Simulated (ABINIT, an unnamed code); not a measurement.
# RbCl (Pm-3m): the gap against temperature

How much does zero-point motion change the gap of RbCl (Pm-3m)?

Calculated with ABINIT 10.8.3; DFT LDA, scalar-relativistic, plane waves, PseudoDojo norm-conserving pseudopotentials.

**1. Starting point**

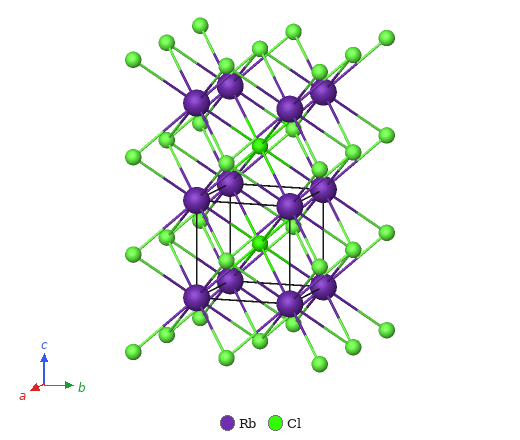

The starting structure, seen slightly off an axis (rubidium purple, chlorine green). 1×1×2 cells are drawn. Some periodic images of atoms are drawn too.

Coordinates:

```cif
data_structure
_symmetry_space_group_name_H-M 'Pm-3m'
_symmetry_Int_Tables_number 221
_cell_length_a 3.7854
_cell_length_b 3.7854
_cell_length_c 3.7854
_cell_angle_alpha 90.000
_cell_angle_beta 90.000
_cell_angle_gamma 90.000
_cell_volume 54.24
loop_
_atom_site_label
_atom_site_type_symbol
_atom_site_symmetry_multiplicity
_atom_site_Wyckoff_symbol
_atom_site_fract_x
_atom_site_fract_y
_atom_site_fract_z
_atom_site_occupancy
Rb1 Rb 1 a 0.00000 0.00000 0.00000 1
Cl1 Cl 1 b 0.50000 0.50000 0.50000 1
```

**2. Relaxation**

The harmonic expansion starts where the forces on the atoms vanish, and stress shifts the frequencies, so cell and atoms are relaxed with tight thresholds.

The starting cell comes from a relaxation made beforehand in the unnamed code (LDA, PseudoDojo NC).

The input, relax.abi:

```
# relaxation
ionmov 2
optcell 2
ecutsm 0.5
dilatmx 1.08
ntime 40
tolmxf 1.0d-05
tolvrs 1.0d-14
prtwf 0
prtden 0
chksymtnons 0

# basis, mesh and filling
ecut 24.0
ngkpt 6 6 6
nshiftk 1
shiftk 0.0 0.0 0.0
istwfk *1
occopt 1
nband 8
nstep 100
diemac 9.0
prtebands 0
prtgsr 0
useylm 1

# cell and atoms
acell 3*1.0 Angstrom
rprim 
    3.785433444 0.0 0.0
    0.0 3.785433444 0.0
    0.0 0.0 3.785433444
ntypat 2
znucl 37 17
natom 2
typat 1 2
xred 
    0.0 0.0 0.0
    0.5 0.5 0.5
pp_dirpath "./pseudo"
pseudos "Rb.upf, Cl.upf"
```

Started as:

```
> OMP_NUM_THREADS=1 mpirun -n 2 abinit relax.abi > relax.log
```

Numbers of over 12 decimals in the logs are rounded to 6 here.

relax.abo, the main output file:

```text
[banners, grids, parts of the stress and lines that vanish by symmetry left out]
- input  file    -> relax.abi
- output file    -> relax.abo
- root for input  files -> relaxi
[...]
Symmetries : space group Pm -3 m (#221); Bravais cP (primitive cubic)
[...]
mpw =        2624          nfft =       46656          nkpt =          20
[...]
== DATASET  1 ==================================================================
[...]
cutoff_energies: {ecut:  24.0, pawecutdg:  -1.0, }
[...]
ETOT  1  -43.626169874781    -4.363E+01 1.743E-01 7.059E+01
 ETOT  2  -43.651104173455    -2.493E-02 7.664E-06 3.331E+00
 ETOT  3  -43.652138107912    -1.034E-03 1.544E-05 7.581E-01
 ETOT  4  -43.652253024482    -1.149E-04 2.933E-06 1.923E-03
 ETOT  5  -43.652253527840    -5.034E-07 9.750E-09 2.560E-04
[...]
ETOT 10  -43.652253572749     7.034E-13 5.686E-17 3.902E-14
 ETOT 11  -43.652253572750    -1.236E-12 2.053E-19 1.993E-16
 At SCF step   11       vres2   =  1.99E-16 < tolvrs=  1.00E-14 =>converged.
[...]
sigma(1 1)= -9.27611710E-08  sigma(3 2)=  0.00000000E+00
  sigma(2 2)= -9.27611710E-08  sigma(3 1)=  0.00000000E+00
  sigma(3 3)= -9.27611710E-08  sigma(2 1)=  0.00000000E+00
[...]
convergence: {deltae: -1.236E-12, res2:  1.993E-16, residm:  2.053E-19, diffor: null, }
etotal    :  -4.36522536E+01
[...]
At Broyd/MD step   1, gradients are converged :
[...]
sigma(1 1)= -9.27611710E-08  sigma(3 2)=  0.00000000E+00
  sigma(2 2)= -9.27611710E-08  sigma(3 1)=  0.00000000E+00
  sigma(3 3)= -9.27611710E-08  sigma(2 1)=  0.00000000E+00
[...]
- sigma(1 1)= -2.72912787E-03  sigma(3 2)=  0.00000000E+00
- sigma(2 2)= -2.72912787E-03  sigma(3 1)=  0.00000000E+00
- sigma(3 3)= -2.72912787E-03  sigma(2 1)=  0.00000000E+00
[...]
fcart     -0.0000000000E+00 -0.0000000000E+00 -0.0000000000E+00
           strten     -9.2761171010E-08 -9.2761171008E-08 -9.2761171003E-08
================================================================================

[key lines of the parts left out:]
pressure_GPa:   2.7291E-03
Total energy (etotal) [Ha]= -4.36522535727499E+01
```

Wall time 14 s (2 MPI ranks of Arm Neoverse N1, shared host); 28 s of CPU time.

Little changed from the start: no atom moved by 0.005 Å and no cell edge by 0.1 %.

Read from the output:

```
volume per atom : 27.12 Å³
pressure        : 0.002729 GPa
```

**3. Ground state**

First-order wavefunctions inherit every error of the ground state, hence the very tight tolvrs.

The input, gs.abi:

```
# ground state
tolvrs 1.0d-16
prtden 1
prtwf 1
prtpot 1

# basis, mesh and filling
ecut 24.0
ngkpt 6 6 6
nshiftk 1
shiftk 0.0 0.0 0.0
istwfk *1
occopt 1
nband 8
nstep 100
diemac 9.0
prtebands 0
prtgsr 0
useylm 1

# cell and atoms
acell 3*1.0 Angstrom
rprim 
    3.785433447 0.0 0.0
    0.0 3.785433447 0.0
    0.0 0.0 3.785433447
ntypat 2
znucl 37 17
natom 2
typat 1 2
xred 
    0.0 0.0 0.0
    0.5 0.5 0.5
pp_dirpath "./pseudo"
pseudos "Rb.upf, Cl.upf"
```

Started as:

```
> OMP_NUM_THREADS=1 mpirun -n 2 abinit gs.abi > gs.log
```

gs.abo, the main output file:

```text
[banners, grids, parts of the stress and lines that vanish by symmetry left out]
- input  file    -> gs.abi
- output file    -> gs.abo
- root for input  files -> gsi
[...]
Symmetries : space group Pm -3 m (#221); Bravais cP (primitive cubic)
[...]
mpw =        2103          nfft =       32768          nkpt =          20
[...]
== DATASET  1 ==================================================================
[...]
cutoff_energies: {ecut:  24.0, pawecutdg:  -1.0, }
[...]
ETOT  1  -43.625659413766    -4.363E+01 2.029E-01 4.642E+01
 ETOT  2  -43.651339685693    -2.568E-02 1.786E-05 1.867E+00
 ETOT  3  -43.652154620073    -8.149E-04 1.075E-05 5.551E-01
 ETOT  4  -43.652272496957    -1.179E-04 3.363E-06 4.443E-03
 ETOT  5  -43.652273663726    -1.167E-06 5.089E-08 1.109E-03
[...]
ETOT 11  -43.652273918278    -1.016E-12 1.950E-18 6.669E-14
 ETOT 12  -43.652273918278     3.908E-13 3.691E-19 1.846E-17
 At SCF step   12       vres2   =  1.85E-17 < tolvrs=  1.00E-16 =>converged.
[...]
sigma(1 1)=  4.06655210E-06  sigma(3 2)=  0.00000000E+00
  sigma(2 2)=  4.06655210E-06  sigma(3 1)=  0.00000000E+00
  sigma(3 3)=  4.06655210E-06  sigma(2 1)=  0.00000000E+00
[...]
convergence: {deltae:  3.908E-13, res2:  1.846E-17, residm:  3.691E-19, diffor: null, }
etotal    :  -4.36522739E+01
[...]
sigma(1 1)=  4.06655210E-06  sigma(3 2)=  0.00000000E+00
  sigma(2 2)=  4.06655210E-06  sigma(3 1)=  0.00000000E+00
  sigma(3 3)=  4.06655210E-06  sigma(2 1)=  0.00000000E+00
[...]
- sigma(1 1)=  1.19642093E-01  sigma(3 2)=  0.00000000E+00
- sigma(2 2)=  1.19642093E-01  sigma(3 1)=  0.00000000E+00
- sigma(3 3)=  1.19642093E-01  sigma(2 1)=  0.00000000E+00
[...]
fcart     -0.0000000000E+00 -0.0000000000E+00 -0.0000000000E+00
           strten      4.0665520970E-06  4.0665520970E-06  4.0665520970E-06
================================================================================

[key lines of the parts left out:]
pressure_GPa:  -1.1964E-01
```

It took 9.9 s on 2 MPI ranks.

Numbers from this step:

| Quantity | Value |
| --- | --- |
| pressure | -0.1196 GPa |

The cell stands at -0.12 GPa: the relaxation ran with a smoothed cutoff, and the difference is a stress of the finite basis.

**4. The gap at rest**

Empty bands on the ground state's density check that the gap assumed so far is there in this cell.

The input, gap.abi:

```
# empty bands on the ground state's density
iscf -2
getden_filepath "gso_DEN"
tolwfr 1.0d-12
nbdbuf 2
prtwf 0

# basis, mesh and filling
ecut 24.0
ngkpt 6 6 6
nshiftk 1
shiftk 0.0 0.0 0.0
istwfk *1
occopt 1
nband 12
nstep 100
diemac 9.0
prtebands 0
prtgsr 0
useylm 1

# cell and atoms
acell 3*1.0 Angstrom
rprim 
    3.785433447 0.0 0.0
    0.0 3.785433447 0.0
    0.0 0.0 3.785433447
ntypat 2
znucl 37 17
natom 2
typat 1 2
xred 
    0.0 0.0 0.0
    0.5 0.5 0.5
pp_dirpath "./pseudo"
pseudos "Rb.upf, Cl.upf"
```

Started as:

```
> OMP_NUM_THREADS=1 mpirun -n 2 abinit gap.abi > gap.log
```

gap.abo, the main output file:

```text
[banners, grids, parts of the stress and lines that vanish by symmetry left out]
- input  file    -> gap.abi
- output file    -> gap.abo
- root for input  files -> gapi
[...]
Symmetries : space group Pm -3 m (#221); Bravais cP (primitive cubic)
[...]
mpw =        2103          nfft =       32768          nkpt =          20
[...]
== DATASET  1 ==================================================================
[...]
cutoff_energies: {ecut:  24.0, pawecutdg:  -1.0, }
[...]
-outvars: echo values of variables after computation
            acell      1.8897261259E+00  1.8897261259E+00  1.8897261259E+00 Bohr
================================================================================
```

Wall time 9.7 s (2 MPI ranks).

Read from the output:

| Item | Value |
| --- | --- |
| gap on the k-mesh | 5.098 eV |

In this cell the gap on the mesh is 5.1 eV, indirect (smallest direct 5.2 eV), so fixed occupations hold.

**5. Linear response at Γ**

The derivative of the wavefunctions by k comes first, since the response to a field is built on it; then the field and the displacements that symmetry doesn't supply are solved at q = 0.

It reads the wavefunctions written in step 3.

The input, dfpt_gamma.abi:

```
ndtset 2

# common to the responses
getwfk_filepath "gso_WFK"
kptopt 2
nqpt 1
qpt 0.0 0.0 0.0
asr 0
chneut 0

# d/dk
rfelfd1 2
rfdir1 1 1 1
iscf1 -3
tolwfr1 1.0d-20

# displacements, field
rfphon2 1
rfatpol2 1 2
rfdir2 1 1 1
rfelfd2 3
getddk2 1
tolvrs2 1.0d-10
prtwf2 0
prtpot2 1

# basis, mesh and filling
ecut 24.0
ngkpt 6 6 6
nshiftk 1
shiftk 0.0 0.0 0.0
istwfk *1
occopt 1
nband 8
nstep 100
diemac 9.0
prtebands 0
prtgsr 0
useylm 1

# cell and atoms
acell 3*1.0 Angstrom
rprim 
    3.785433447 0.0 0.0
    0.0 3.785433447 0.0
    0.0 0.0 3.785433447
ntypat 2
znucl 37 17
natom 2
typat 1 2
xred 
    0.0 0.0 0.0
    0.5 0.5 0.5
pp_dirpath "./pseudo"
pseudos "Rb.upf, Cl.upf"
```

Started as:

```
> OMP_NUM_THREADS=1 mpirun -n 2 abinit dfpt_gamma.abi > dfpt_gamma.log
```

dfpt_gamma.abo, the main output file:

```text
[banners, grids, parts of the stress and lines that vanish by symmetry left out]
- input  file    -> dfpt_gamma.abi
- output file    -> dfpt_gamma.abo
- root for input  files -> dfpt_gammai
[...]
DATASET    1 : space group Pm -3 m (#221); Bravais cP (primitive cubic)
[...]
nfft =       32768          nkpt =         112
[...]
DATASET    2 : space group Pm -3 m (#221); Bravais cP (primitive cubic)
[...]
nfft =       32768          nkpt =         112
[...]
== DATASET  1 ==================================================================
[...]
cutoff_energies: {ecut:  24.0, pawecutdg:  -1.0, }
[...]
- 17.00000   7.00000  180309                  znucl, zion, pspdat
[...]
Perturbation : derivative vs k along direction   1
[...]
-ETOT  1  -12.000430549754     -1.200E+01 2.778E-01 0.000E+00
 ETOT  2  -12.022726101769     -2.230E-02 1.083E-03 0.000E+00
 ETOT  3  -12.022893755471     -1.677E-04 2.590E-05 0.000E+00
 ETOT  4  -12.022895475185     -1.720E-06 1.186E-07 0.000E+00
 ETOT  5  -12.022895494779     -1.959E-08 4.334E-09 0.000E+00
[...]
At SCF step   12   max residual=  9.96E-21 < tolwfr=  1.00E-20 =>converged.
[...]
Perturbation : derivative vs k along direction   2
[...]
-ETOT  1  -12.000215858364     -1.200E+01 2.778E-01 0.000E+00
[...]
At SCF step   12   max residual=  9.96E-21 < tolwfr=  1.00E-20 =>converged.
[...]
Perturbation : derivative vs k along direction   3
[...]
-ETOT  1  -12.000430567198     -1.200E+01 2.778E-01 0.000E+00
[...]
At SCF step   12   max residual=  9.96E-21 < tolwfr=  1.00E-20 =>converged.
[...]
1        1       0.8855905966    0.0000000000
     1        2       0.0000000000    0.0000000000
     1        3       0.0000000000    0.0000000000
     2        1       0.0000000000    0.0000000000
     2        2       0.8855905966   -0.0000000000
     2        3       0.0000000000    0.0000000000
     3        1       0.0000000000    0.0000000000
     3        2       0.0000000000    0.0000000000
     3        3       0.8855905966    0.0000000000
[...]
== DATASET  2 ==================================================================
[...]
cutoff_energies: {ecut:  24.0, pawecutdg:  -1.0, }
[...]
Perturbation : displacement of atom   1   along direction   1
[...]
-ETOT  1   1.137263     -9.663E+02 3.800E+00 4.101E+01
[...]
At SCF step   10       vres2   =  7.47E-14 < tolvrs=  1.00E-10 =>converged.
[...]
Perturbation : displacement of atom   2   along direction   1
[...]
-ETOT  1   1.263430     -6.217E+02 2.354E+00 4.600E+02
[...]
At SCF step   10       vres2   =  3.28E-12 < tolvrs=  1.00E-10 =>converged.
[...]
Perturbation : homogeneous electric field along direction   1
[...]
-ETOT  1  -37.123153244800     -3.712E+01 2.220E+00 7.039E+03
[...]
ETOT  8  -42.845680649941     -4.704E-10 2.878E-12 2.701E-09
 ETOT  9  -42.845680649943     -2.501E-12 5.156E-14 2.243E-11
 At SCF step    9       vres2   =  2.24E-11 < tolvrs=  1.00E-10 =>converged.
[...]
Dielectric tensor, in cartesian coordinates,
[...]
1    4   1    4         2.9065258198        -0.0000000000
   1    4   2    4        -0.0000000000        -0.0000000000
   1    4   3    4        -0.0000000000        -0.0000000000
   2    4   1    4        -0.0000000000        -0.0000000000
   2    4   2    4         2.9065258198        -0.0000000000
   2    4   3    4        -0.0000000000        -0.0000000000
   3    4   1    4        -0.0000000000        -0.0000000000
   3    4   2    4        -0.0000000000        -0.0000000000
   3    4   3    4         2.9065258198        -0.0000000000
  Effective charges, in cartesian coordinates,
[...]
1    1   1    4         1.2344384626         0.0000000000
   2    1   1    4         0.0000000000         0.0000000000
   3    1   1    4         0.0000000000         0.0000000000
   1    2   1    4        -1.2359100313         0.0000000000
   2    2   1    4         0.0000000000         0.0000000000
[...]
Effective charges, in cartesian coordinates,
[...]
2    4   1    2         0.0000000000         0.0000000000
   3    4   1    2         0.0000000000         0.0000000000
   1    4   2    2         0.0000000000         0.0000000000
   2    4   2    2        -1.2359101001         0.0000000000
   3    4   2    2         0.0000000000         0.0000000000
   1    4   3    2         0.0000000000         0.0000000000
   2    4   3    2         0.0000000000         0.0000000000
   3    4   3    2        -1.2359101001         0.0000000000
  Phonon wavevector (reduced coordinates) :  0.00000  0.00000  0.00000
 Phonon energies in Hartree :
[...]
Phonon frequencies in cm-1    :
- -5.276970E-01 -5.276969E-01 -5.276966E-01  1.200841E+02  1.200841E+02
-  1.200841E+02
  Phonon at Gamma, with non-analyticity in the
[...]
Phonon energies in Hartree :
[...]
Phonon frequencies in cm-1    :
- -5.276970E-01 -5.276969E-01 -5.251626E-01  1.200841E+02  1.200841E+02
-  1.828437E+02
  Phonon at Gamma, with non-analyticity in the
[...]
Phonon energies in Hartree :
[...]
Phonon frequencies in cm-1    :
- -5.276970E-01 -5.276966E-01 -5.251628E-01  1.200841E+02  1.200841E+02
-  1.828437E+02
  Phonon at Gamma, with non-analyticity in the
[...]
Phonon energies in Hartree :
[...]
Phonon frequencies in cm-1    :
- -5.276969E-01 -5.276966E-01 -5.251629E-01  1.200841E+02  1.200841E+02
-  1.828437E+02
[...]
fcart2     0.0000000000E+00  0.0000000000E+00  0.0000000000E+00
           strten2     0.0000000000E+00  0.0000000000E+00  0.0000000000E+00
================================================================================
```

It took 2.6 min on 2 MPI ranks.

Numbers from this step:

| Property | Result |
| --- | --- |
| miss of the charge sum rule | 0.001472 e |
| largest acoustic frequency at the zone centre before the sum rule | -0.53 cm⁻¹ |
| highest optical zone-centre mode (no LO-TO term) | 120.1 cm⁻¹ |
| lowest optical zone-centre mode | 120.1 cm⁻¹ |
| mean high-frequency dielectric constant | 2.906 |
| largest Born charge in size (third of the trace) | 1.236 e |

Born charge (rows field, columns displacement), before the sum rule (e), principal values of the symmetric part by kind of site:

| atom | atoms with these values | low | middle | high | mean |
| --- | --- | --- | --- | --- | --- |
| Rb1 | 1 | 1.23 | 1.23 | 1.23 | 1.23 |
| Cl2 | 1 | -1.24 | -1.24 | -1.24 | -1.24 |

In full for Rb1:

```
1.23 0.00 0.00
0.00 1.23 0.00
0.00 0.00 1.23
```

High-frequency dielectric tensor:

```
2.91 0.00 0.00
0.00 2.91 0.00
0.00 0.00 2.91
```

The acoustic modes at Γ come out as far as 0.5 cm⁻¹ from zero, where they should vanish, a small numerical error; the Born charges miss their sum rule by 0.0015 e, which is good.

**6. Phonons on a q mesh**

Linear response treats each wavevector of the 2×2×2 mesh in the unit cell; the first-order potentials are kept for the electron-phonon matrix elements.

The input, dfpt_q.abi:

```
ndtset 3

# wavevectors
qpt1 0.5 0.0 0.0
qpt2 0.5 0.5 0.0
qpt3 0.5 0.5 0.5

# displacements
getwfk_filepath "gso_WFK"
getwfq_filepath "gso_WFK"
kptopt 3
nqpt 1
rfphon 1
rfatpol 1 2
rfdir 1 1 1
tolvrs 1.0d-10
prtwf 0
prtpot 1

# basis, mesh and filling
ecut 24.0
ngkpt 6 6 6
nshiftk 1
shiftk 0.0 0.0 0.0
istwfk *1
occopt 1
nband 8
nstep 100
diemac 9.0
prtebands 0
prtgsr 0
useylm 1

# cell and atoms
acell 3*1.0 Angstrom
rprim 
    3.785433447 0.0 0.0
    0.0 3.785433447 0.0
    0.0 0.0 3.785433447
ntypat 2
znucl 37 17
natom 2
typat 1 2
xred 
    0.0 0.0 0.0
    0.5 0.5 0.5
pp_dirpath "./pseudo"
pseudos "Rb.upf, Cl.upf"
```

Started as:

```
> OMP_NUM_THREADS=1 mpirun -n 2 abinit dfpt_q.abi > dfpt_q.log
```

dfpt_q.abo, the main output file:

```text
[banners, grids, parts of the stress and lines that vanish by symmetry left out]
- input  file    -> dfpt_q.abi
- output file    -> dfpt_q.abo
- root for input  files -> dfpt_qi
[...]
DATASET    1 : space group Pm -3 m (#221); Bravais cP (primitive cubic)
[...]
nfft =       32768          nkpt =         216
[...]
DATASET    2 : space group Pm -3 m (#221); Bravais cP (primitive cubic)
[...]
nfft =       32768          nkpt =         216
[...]
DATASET    3 : space group Pm -3 m (#221); Bravais cP (primitive cubic)
[...]
nfft =       32768          nkpt =         216
[...]
== DATASET  1 ==================================================================
[...]
cutoff_energies: {ecut:  24.0, pawecutdg:  -1.0, }
[...]
Perturbation : displacement of atom   1   along direction   1
[...]
-ETOT  1   2.652419     -1.122E+03 3.759E+00 4.693E+02
 ETOT  2   2.130286     -5.221E-01 1.784E-03 1.736E+01
 ETOT  3   2.122033     -8.253E-03 2.914E-05 2.218E+01
 ETOT  4   2.120220     -1.813E-03 1.493E-06 3.811E+00
 ETOT  5   2.119472     -7.485E-04 1.458E-06 3.823E-03
[...]
At SCF step   10       vres2   =  2.33E-11 < tolvrs=  1.00E-10 =>converged.
[...]
Perturbation : displacement of atom   1   along direction   2
[...]
-ETOT  1   1.033714     -9.590E+02 3.805E+00 1.808E+01
[...]
At SCF step    9       vres2   =  3.47E-11 < tolvrs=  1.00E-10 =>converged.
[...]
Perturbation : displacement of atom   2   along direction   1
[...]
-ETOT  1   4.082705     -7.139E+02 2.581E+00 1.383E+04
[...]
At SCF step   11       vres2   =  6.02E-12 < tolvrs=  1.00E-10 =>converged.
[...]
Perturbation : displacement of atom   2   along direction   2
[...]
-ETOT  1   1.292702     -6.172E+02 2.161E+00 3.383E+02
[...]
At SCF step   10       vres2   =  3.58E-12 < tolvrs=  1.00E-10 =>converged.
[...]
Phonon wavevector (reduced coordinates) :  0.50000  0.00000  0.00000
 Phonon energies in Hartree :
[...]
Phonon frequencies in cm-1    :
-  6.036102E+01  6.036102E+01  1.046766E+02  1.046766E+02  1.131624E+02
-  1.675111E+02
[...]
== DATASET  2 ==================================================================
[...]
cutoff_energies: {ecut:  24.0, pawecutdg:  -1.0, }
[...]
- 17.00000   7.00000  180309                  znucl, zion, pspdat
[...]
Perturbation : displacement of atom   1   along direction   1
[...]
-ETOT  1   1.757696     -1.013E+03 3.764E+00 2.221E+01
[...]
At SCF step   10       vres2   =  1.01E-12 < tolvrs=  1.00E-10 =>converged.
[...]
Perturbation : displacement of atom   2   along direction   1
[...]
-ETOT  1   2.281268     -6.494E+02 2.641E+00 1.241E+03
[...]
ETOT  9   1.427677     -1.671E-11 9.574E-14 2.120E-10
 ETOT 10   1.427677      4.661E-12 1.195E-15 1.360E-12
 At SCF step   10       vres2   =  1.36E-12 < tolvrs=  1.00E-10 =>converged.
[...]
Phonon wavevector (reduced coordinates) :  0.50000  0.50000  0.50000
 Phonon energies in Hartree :
[...]
Phonon frequencies in cm-1    :
-  8.631308E+01  8.631308E+01  8.631308E+01  1.442049E+02  1.442049E+02
-  1.442049E+02
[...]
strten2     0.0000000000E+00  0.0000000000E+00  0.0000000000E+00
           strten3     0.0000000000E+00  0.0000000000E+00  0.0000000000E+00
================================================================================
```

It took 6.2 min on 2 MPI ranks.

Read from the output:

```
lowest mode on the q mesh (acoustic ones at the zone centre apart) : 55.33 cm⁻¹
```

Frequencies (cm⁻¹) before the sum rule at the irreducible wavevectors but Γ, which is solved apart; negative means imaginary. Frequencies by wavevector:

| q (fractions) | star | mode 1 | mode 2 | mode 3 | mode 4 | mode 5 | mode 6 |
| --- | --- | --- | --- | --- | --- | --- | --- |
| 0.5 0 0 | 3 | 60.36 | 60.36 | 104.7 | 104.7 | 113.2 | 167.5 |
| 0.5 0.5 0 | 3 | 55.33 | 79 | 79 | 95.5 | 148.6 | 148.6 |
| 0.5 0.5 0.5 | 1 | 86.31 | 86.31 | 86.31 | 144.2 | 144.2 | 144.2 |

(Part 1 of 4 ends here.)

[Host names and launcher messages were left out of these logs when they were recorded.]

[Logs are printed without paths, hosts, clocks, repeated set-up lines and the standing remarks that a program may print on its own settings, such as how far it seeks lower states.]

[Hosts, paths, dates, database ids (printed as entryN), source tags and the programs' standing remarks are cut or masked in the printed files.]
